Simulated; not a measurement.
# C (Diamond) under biaxial strain, [111] free

How do the gap, the valleys and the masses of C (Diamond) change in a film strained to its substrate, grown along [111]? The cell was relaxed beforehand at this level; its volume lies 0.5 % under that of the starting entry.

Program: an electronic-structure code. Level of theory: DFT r2SCAN, scalar-relativistic, plane waves, PAW; PAW set soft_1. Results are calculated unless marked as measured.

### 1. Set-up

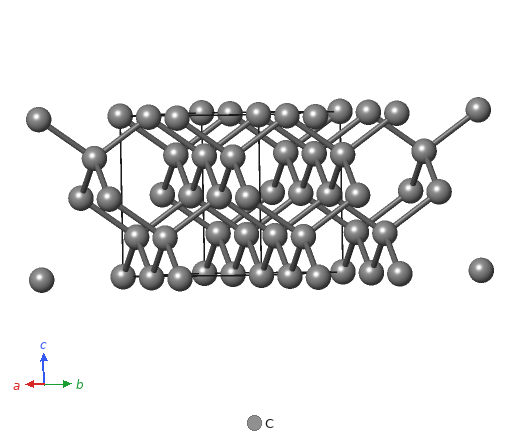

The cell as given, slightly off an axis (carbon grey). 2×2×1 cells are drawn. This picture shows the conventional cell, with its axes. Bonds to atoms that aren't drawn are left out. Some periodic images of atoms are drawn too.

### 2. Tighter thresholds

The runs that follow take small differences, which need a base closer to rest than an ordinary relaxation gives.

input.yaml reads:

```yaml
crystal:
  lattice:
    - [0.0, 1.7801444818, 1.7801444818]
    - [1.7801444818, 0.0, 1.7801444818]
    - [1.7801444818, 1.7801444818, 0.0]
  atoms:
    - { symbol: C, position: [0.5, 0.5, 0.5] }
    - { symbol: C, position: [0.75, 0.75, 0.75] }
kpoints:
  mp_grid: { grid: [8, 8, 8] }
hamiltonian:
  xc: r2scan
  pseudopotentials: { kind: paw, paw: { folder: soft_1 } }
scf:
  occupations: { method: fixed }
output:
  forces: true
  stress: true
  eigenvalues: true
relax:
  adjacent_minimum: "off"
  f_tol: 0.001
  max_steps: 60
  cell: { stress_tol: 0.01 }
```

Launch:

```bash
$ dft run input.yaml --threads 4 --pin off --max-ram 9216MiB --backend cpu --events-out ev --progress --plain --runs-dir out
```

Numbers of over 12 decimals in the logs are rounded to 6 here.

Output:

```text
Engine: dft, x86_64-unknown-linux-gnu
Pseudopotentials: kind: paw
Pseudopotential: C, paw, valence charge 4, recommended cutoff 500 eV (meta_gga), soft_1/C.paw
Functional definition: r2SCAN
  parameter k0 = 0.174
  parameter k1 = 0.065
  parameter a1 = 4.9479
  exchange = r2scan_x(k0 = k0, k1 = k1, a1 = a1)
  correlation = r2scan_c
Crystal: 2 atoms, lattice volume = 11.282 Å³
[...]
--- Relaxed structure (1 steps of the walk, 1 accepted, 1 SCFs on fresh bases) ---
  F+E_penalty+E_count = -503.10610069 eV   max|allowed force component| = 3.701e-17 eV/Å   (the final SCF, on the basis selected at the relaxed cell)
  cell:  # Å, volume = 11.2823 Å³
    - [0.0, 1.7801444818, 1.7801444818]
    - [1.7801444818, 0.0, 1.7801444818]
    - [1.7801444818, 1.7801444818, 0.0]
  atoms:
    - { symbol: C, position: [0.5, 0.5, 0.5] }
    - { symbol: C, position: [0.75, 0.75, 0.75] }
[key lines of the parts left out:]
SCF converged after 4 iterations
Free energy (F): -503.106101 eV
Fermi energy:    13.418162 eV
P = ⅓ Tr σ = 0.0031 GPa (0.031 kbar)
```

Wall time 1.2 s (4 threads of Intel Xeon at 2.70GHz, shared host); peak memory 0.32 GiB.

Little changed from the start: no atom moved by 0.005 Å and no cell edge by 0.1 %.

A gap read on the k-mesh alone can miss the band edges.

Numbers from this step:

* free energy: -503.1061 eV
* pressure: 0.003071 GPa
* energy per atom: -251.5531 eV
* volume per atom: 5.641 Å³/atom
* VBM k: 0, 0, 0
* CBM k: 0, 0.375, 0.375
* gap on the ground-state mesh: 4.365 eV
* direct gap on the ground-state mesh: 5.893 eV

### 3. Cell, strain +0 %

A self-consistent run at this geometry gives its density, potential and energy.

The unstrained member of the series.

input.yaml, the sections that differ from step 2:

```yaml
scf:
  occupations: { method: gaussian, width: 0.02 }
# crystal, kpoints, hamiltonian, output: as in step 2
# relax: removed
```

Output:

```text
[...]
Crystal: 2 atoms, lattice volume = 11.282 Å³
Basis set: ecut = 500 eV, 283 PW (Γ), exchange–correlation on 80×80×80 points (64 copies of the dense FFT grid, shifted against one another)
Bands: 8, of which v1, the nominal top of the filled ones, is band 4 counted from 1 (3 counted from 0)
Symmetry: 48 space group operations
[...]
k-points: 29 of 512
[...]
Free energy (F): -503.106101 eV
[...]
Internal energy: -503.106101 eV  (E = F + TS)
E sigma→0 (E₀):  -503.106101 eV
Fermi energy:    15.600762 eV
[...]
--- Stress (GPa, compression-positive) ---
        0.003094       0.000000       0.000000
        0.000000       0.003094      -0.000000
       -0.000000       0.000000       0.003094
  P = ⅓ Tr σ = 0.0031 GPa (0.031 kbar)
--- Band table (eV; the first three rows and the last of 29) ---
[...]
[key lines of the parts left out:]
SCF converged after 6 iterations
```

Elapsed: 1.1 s, on 4 threads; peak memory 0.31 GiB.

The pressure is 0.00 GPa.

The run ends at a pressure of 0.00 GPa.

### 4. Band edges, strain +0 %

The curvature is taken from levels at small steps around each extremum, in 13 directions and at two step lengths.

input.yaml, the sections that differ from step 3:

```yaml
scf:
  occupations: { method: gaussian, width: 0.01 }
  n_extra_bands: 8
output:
  eigenvalues: true
  eigenstates:
    kpoints:
      - [0.0, 0.361855118, 0.361855118]
      - [0.0, 0.364121669, 0.364121669]
      - [0.00226655, 0.361855118, 0.364121669]
      - [0.00226655, 0.364121669, 0.361855118]
      - [0.001602693, 0.363457812, 0.365060505]
      - [-0.001602693, 0.363457812, 0.361855118]
      - [0.001602693, 0.365060505, 0.363457812]
      - [-0.001602693, 0.361855118, 0.363457812]
      [... 98 more points cut here ...]
checkpoint:
  read: start.run
  write: ck
  compress: false
  write_wavefunctions: false
  write_every: 100000
# crystal, kpoints, hamiltonian: as in step 3
```

Output:

```text
[...]
Crystal: 2 atoms, lattice volume = 11.282 Å³
Basis set: ecut = 500 eV, 283 PW (Γ), exchange–correlation on 80×80×80 points (64 copies of the dense FFT grid, shifted against one another)
Bands: 12, of which v1, the nominal top of the filled ones, is band 4 counted from 1 (3 counted from 0)
Symmetry: 48 space group operations
[...]
k-points: 29 of 512
[...]
Fermi energy:    15.600783 eV
[...]
--- Band table (eV; the first three rows and the last of 29) ---
  k-point 0: bands = [-9.3372, 13.4182, 13.4182, 13.4182, 19.3114, 19.3114, 19.3114, 27.2753, ... 4 higher]
  k-point 1: bands = [-8.8844, 10.8322, 12.7210, 12.7210, 20.2291, 20.2291, 20.6755, 27.7325, ... 4 higher]
  k-point 2: bands = [-7.5407, 6.3991, 11.5549, 11.5549, 21.6578, 21.6578, 21.9517, 28.8934, ... 4 higher]
  k-point 28: bands = [0.5861, 0.5861, 4.6698, 4.6698, 24.7117, 24.7117, 26.3916, 26.3916, ... 4 higher]
[key lines of the parts left out:]
SCF converged after 2 iterations
Free energy (F): -503.106101 eV
```

Elapsed: 2.8 s, on 4 threads; peak memory 0.28 GiB; 2.3 s of CPU time.

Principal masses from central differences at 0.008 and 0.03 1/Å; none where several bands meet, where no mass tensor could be fitted or where the gap at the point is too small for a parabola. Band extrema:

```tsv
band	point	k1	k2	k3	valleys in the zone	degeneracy	E - E_VBM (eV)	direct gap there (eV)	m1 (m_e)	m2 (m_e)	m3 (m_e)	DOS mass of one valley (m_e)	conductivity mass (m_e)	non-parabolicity (1/eV)
conduction	Γ-X	0	0.3619	0.3619	6	1	4.36	10.32	0.275	0.275	1.56	0.491	0.379	-
valence	Γ	0	0	0	1	3	0	5.893	-	-	-	-	-	-
```

The gap is 4.360 eV.

### 5. Cell, strain -0.5 %

The strain in the plane is imposed. The free axis is adjusted in a few runs until its stress vanishes, with the ions relaxed where symmetry leaves them free; the last run is shown.

input.yaml, the sections that differ from step 4:

```yaml
crystal:
  lattice:
    - [0.0065282658, 1.7777720252, 1.7777720252]
    - [1.7777720252, 0.0065282658, 1.7777720252]
    - [1.7777720252, 1.7777720252, 0.0065282658]
  atoms:
    - { symbol: C, position: [0.5, 0.5, 0.5] }
    - { symbol: C, position: [0.75, 0.75, 0.75] }
scf:
  occupations: { method: gaussian, width: 0.02 }
output:
  forces: true
  stress: true
  eigenvalues: true
relax:
  adjacent_minimum: "off"
  f_tol: 0.001
  max_steps: 60
# kpoints, hamiltonian: as in step 4
# checkpoint: removed
```

Output:

```text
[...]
-2.195049      -2.195049       4.379865
  P = ⅓ Tr σ = 4.3799 GPa (43.799 kbar)
--- Band table (eV; the first three rows and the last of 65) ---
[...]
--- Relaxed structure (3 steps of the walk, 3 accepted, 0 SCFs on fresh bases) ---
  F+E_penalty+E_count = -503.10380950 eV   max|allowed force component| = 3.237e-7 eV/Å
  atoms:
    - { symbol: C, position: [0.500031, 0.500031, 0.500031] }
    - { symbol: C, position: [0.749969, 0.749969, 0.749969] }
[key lines of the parts left out:]
SCF converged after 2 iterations
Free energy (F): -503.103810 eV
Fermi energy:    15.787290 eV
```

Run time: 2.3 s. Hardware: 4 threads; peak memory 0.33 GiB; 6.5 s of CPU time.

Hardly anything moved in the relaxation; the energy changed by under 0.2 meV an atom.

With a free strain of +0.05 %, built into this cell, the stress on the free axis is gone.

### 6. Band edges, strain -0.5 %

input.yaml reads:

```yaml
crystal:
  lattice:
    - [0.0065282658, 1.7777720252, 1.7777720252]
    - [1.7777720252, 0.0065282658, 1.7777720252]
    - [1.7777720252, 1.7777720252, 0.0065282658]
  atoms:
    - { symbol: C, position: [0.5000311541, 0.5000311541, 0.5000311541] }
    - { symbol: C, position: [0.7499688459, 0.7499688459, 0.7499688459] }
kpoints:
  mp_grid: { grid: [8, 8, 8] }
hamiltonian:
  xc: r2scan
  pseudopotentials: { kind: paw, paw: { folder: soft_1 } }
scf:
  occupations: { method: gaussian, width: 0.01 }
  n_extra_bands: 8
output:
  eigenvalues: true
  eigenstates:
    kpoints:
      - [-0.000837336, 0.361774226, 0.361774226]
      - [-0.000829024, 0.364037756, 0.364037756]
      - [0.001426194, 0.361782538, 0.364037756]
      - [0.001426194, 0.364037756, 0.361782538]
      - [0.000769099, 0.363380661, 0.364975341]
      - [-0.002432016, 0.363368906, 0.361774226]
      - [0.000769099, 0.364975341, 0.363380661]
      - [-0.002432016, 0.361774226, 0.363368906]
      [... 98 more points cut here ...]
checkpoint:
  read: start.run
  write: ck
  compress: false
  write_wavefunctions: false
  write_every: 100000
```

Output:

```text
[...]
Crystal: 2 atoms, lattice volume = 11.175 Å³
Basis set: ecut = 500 eV, 283 PW (Γ), exchange–correlation on 80×80×80 points (64 copies of the dense FFT grid, shifted against one another)
Bands: 12, of which v1, the nominal top of the filled ones, is band 4 counted from 1 (3 counted from 0)
Symmetry: 12 space group operations
[...]
k-points: 65 of 512
[...]
Fermi energy:    15.787328 eV
[...]
--- Band table (eV; the first three rows and the last of 65) ---
  k-point 0: bands = [-9.2957, 13.5832, 13.5966, 13.5966, 19.4006, 19.5675, 19.5675, 27.6802, ... 4 higher]
  k-point 1: bands = [-8.8387, 11.0053, 12.8747, 12.8870, 20.3519, 20.4967, 20.9098, 28.1252, ... 4 higher]
  k-point 2: bands = [-7.4823, 6.5466, 11.6964, 11.7003, 21.7989, 21.9336, 22.2018, 29.2399, ... 4 higher]
  k-point 64: bands = [-3.3422, -0.6071, 10.6324, 10.6324, 22.6076, 22.6076, 23.0395, 30.4475, ... 4 higher]
[key lines of the parts left out:]
SCF converged after 2 iterations
Free energy (F): -503.103810 eV
```

The job ended after 1.2 s (4 threads; peak memory 0.29 GiB; 3.3 s of CPU time).

Principal masses from central differences at 0.008 and 0.03 1/Å; none where several bands meet, where no mass tensor could be fitted or where the gap at the point is too small for a parabola. Band extrema:

```tsv
band	point	k1	k2	k3	valleys in the zone	degeneracy	E - E_VBM (eV)	direct gap there (eV)	m1 (m_e)	m2 (m_e)	m3 (m_e)	DOS mass of one valley (m_e)	conductivity mass (m_e)	non-parabolicity (1/eV)
conduction	Γ-X	-8.00e-4	0.3618	0.3618	6	1	4.377	10.36	0.267	0.284	1.57	0.492	0.379	-
valence	Γ	0	0	0	1	2	0	5.804	-	-	-	-	-	-
```

The gap is 4.377 eV, +17 meV against the first member of the series.

### 7. Cell, strain +0.5 %

input.yaml, the sections that differ from step 6:

```yaml
crystal:
  lattice:
    - [-0.0065030203, 1.7825421839, 1.7825421839]
    - [1.7825421839, -0.0065030203, 1.7825421839]
    - [1.7825421839, 1.7825421839, -0.0065030203]
  atoms:
    - { symbol: C, position: [0.5, 0.5, 0.5] }
    - { symbol: C, position: [0.75, 0.75, 0.75] }
scf:
  occupations: { method: gaussian, width: 0.02 }
output:
  forces: true
  stress: true
  eigenvalues: true
relax:
  adjacent_minimum: "off"
  f_tol: 0.001
  max_steps: 60
# kpoints, hamiltonian: as in step 6
# checkpoint: removed
```

Output:

```text
[...]
Crystal: 2 atoms, lattice volume = 11.390 Å³
Basis set: ecut = 500 eV, 283 PW (Γ), exchange–correlation on 80×80×80 points (64 copies of the dense FFT grid, shifted against one another)
Bands: 8, of which v1, the nominal top of the filled ones, is band 4 counted from 1 (3 counted from 0)
Symmetry: 12 space group operations
[...]
2.090589       2.090589      -4.178995
  P = ⅓ Tr σ = -4.1790 GPa (-41.790 kbar)
--- Band table (eV; the first three rows and the last of 65) ---
[...]
--- Relaxed structure (3 steps of the walk, 3 accepted, 0 SCFs on fresh bases) ---
  F+E_penalty+E_count = -503.10386914 eV   max|allowed force component| = 2.723e-6 eV/Å
  atoms:
    - { symbol: C, position: [0.499975, 0.499975, 0.499975] }
    - { symbol: C, position: [0.750025, 0.750025, 0.750025] }
[key lines of the parts left out:]
SCF converged after 2 iterations
Free energy (F): -503.103869 eV
Fermi energy:    15.419151 eV
```

The job ended after 2.4 s (4 threads; peak memory 0.33 GiB; 6.2 s of CPU time).

Hardly anything moved in the relaxation; the energy changed by under 0.2 meV an atom.

With a free strain of -0.05 %, built into this cell, the stress on the free axis is gone.

### 8. Band edges, strain +0.5 %

input.yaml reads:

```yaml
crystal:
  lattice:
    - [-0.0065030203, 1.7825421839, 1.7825421839]
    - [1.7825421839, -0.0065030203, 1.7825421839]
    - [1.7825421839, 1.7825421839, -0.0065030203]
  atoms:
    - { symbol: C, position: [0.4999747959, 0.4999747959, 0.4999747959] }
    - { symbol: C, position: [0.7500252041, 0.7500252041, 0.7500252041] }
kpoints:
  mp_grid: { grid: [8, 8, 8] }
hamiltonian:
  xc: r2scan
  pseudopotentials: { kind: paw, paw: { folder: soft_1 } }
scf:
  occupations: { method: gaussian, width: 0.01 }
  n_extra_bands: 8
output:
  eigenvalues: true
  eigenstates:
    kpoints:
      - [0.000797505, 0.362025312, 0.362025312]
      - [0.000789225, 0.364294915, 0.364294915]
      - [0.003067108, 0.362017032, 0.364294915]
      - [0.003067108, 0.364294915, 0.362017032]
      - [0.002396502, 0.363624309, 0.365235015]
      - [-0.000813202, 0.363636018, 0.362025312]
      - [0.002396502, 0.365235015, 0.363624309]
      - [-0.000813202, 0.362025312, 0.363636018]
      [... 98 more points cut here ...]
checkpoint:
  read: start.run
  write: ck
  compress: false
  write_wavefunctions: false
  write_every: 100000
```

Output:

```text
[...]
Crystal: 2 atoms, lattice volume = 11.390 Å³
Basis set: ecut = 500 eV, 283 PW (Γ), exchange–correlation on 80×80×80 points (64 copies of the dense FFT grid, shifted against one another)
Bands: 12, of which v1, the nominal top of the filled ones, is band 4 counted from 1 (3 counted from 0)
Symmetry: 12 space group operations
[...]
k-points: 65 of 512
[...]
Fermi energy:    15.419214 eV
[...]
--- Band table (eV; the first three rows and the last of 65) ---
  k-point 0: bands = [-9.3784, 13.2432, 13.2432, 13.2509, 19.0582, 19.0582, 19.2183, 26.8803, ... 4 higher]
  k-point 1: bands = [-8.9297, 10.6615, 12.5582, 12.5658, 19.9646, 20.0912, 20.4566, 27.3483, ... 4 higher]
  k-point 2: bands = [-7.5988, 6.2535, 11.4124, 11.4127, 21.3845, 21.4874, 21.7327, 28.5510, ... 4 higher]
  k-point 64: bands = [-3.3754, -0.7468, 10.2328, 10.2328, 22.1106, 22.1106, 22.1605, 29.8809, ... 4 higher]
[key lines of the parts left out:]
SCF converged after 2 iterations
Free energy (F): -503.103869 eV
```

Elapsed: 1 s, on 4 threads; peak memory 0.29 GiB; 2.6 s of CPU time.

Principal masses from central differences at 0.008 and 0.03 1/Å; none where several bands meet, where no mass tensor could be fitted or where the gap at the point is too small for a parabola; none for the valence maximum, since another band lies close below it and the curvature changes within a few kT or between the two step lengths. Band extrema:

```tsv
band	point	k1	k2	k3	valleys in the zone	degeneracy	E - E_VBM (eV)	direct gap there (eV)	m1 (m_e)	m2 (m_e)	m3 (m_e)	DOS mass of one valley (m_e)	conductivity mass (m_e)	non-parabolicity (1/eV)
conduction	Γ-X	8.00e-4	0.362	0.362	6	1	4.331	10.21	0.267	0.284	1.56	0.491	0.38	-
valence	Γ	0	0	0	1	1	0	5.807	-	-	-	-	-	-
```

The gap is 4.331 eV, -29 meV against the first member of the series.

### 9. Cell, strain -1 %

input.yaml, the sections that differ from step 8:

```yaml
crystal:
  lattice:
    - [0.0130434253, 1.7753864623, 1.7753864623]
    - [1.7753864623, 0.0130434253, 1.7753864623]
    - [1.7753864623, 1.7753864623, 0.0130434253]
  atoms:
    - { symbol: C, position: [0.5, 0.5, 0.5] }
    - { symbol: C, position: [0.75, 0.75, 0.75] }
scf:
  occupations: { method: gaussian, width: 0.02 }
output:
  forces: true
  stress: true
  eigenvalues: true
relax:
  adjacent_minimum: "off"
  f_tol: 0.001
  max_steps: 60
# kpoints, hamiltonian: as in step 8
# checkpoint: removed
```

Output:

```text
[...]
Crystal: 2 atoms, lattice volume = 11.069 Å³
Basis set: ecut = 500 eV, 283 PW (Γ), exchange–correlation on 80×80×80 points (64 copies of the dense FFT grid, shifted against one another)
Bands: 8, of which v1, the nominal top of the filled ones, is band 4 counted from 1 (3 counted from 0)
Symmetry: 12 space group operations
[...]
-4.485362      -4.485362       8.972444
  P = ⅓ Tr σ = 8.9724 GPa (89.724 kbar)
--- Band table (eV; the first three rows and the last of 65) ---
[...]
--- Relaxed structure (4 steps of the walk, 4 accepted, 0 SCFs on fresh bases) ---
  F+E_penalty+E_count = -503.09682290 eV   max|allowed force component| = 6.965e-7 eV/Å
  atoms:
    - { symbol: C, position: [0.500068, 0.500068, 0.500068] }
    - { symbol: C, position: [0.749932, 0.749932, 0.749932] }
[key lines of the parts left out:]
SCF converged after 2 iterations
Free energy (F): -503.096823 eV
Fermi energy:    15.975622 eV
```

Elapsed: 2.8 s, on 4 threads; peak memory 0.33 GiB.

Hardly anything moved in the relaxation; the energy changed by under 0.2 meV an atom.

With a free strain of +0.10 %, built into this cell, the stress on the free axis is gone.

(Continued in part 2 of 3.)

[Launcher and loader lines and one remark on files are left out of these logs.]

[Logs are printed without paths, hosts, clocks, repeated set-up lines and the standing remarks that a program may print on its own settings, such as how far it seeks lower states.]

[Hosts, paths, dates, database ids (printed as entryN), source tags and the programs' standing remarks are cut or masked in the printed files.]
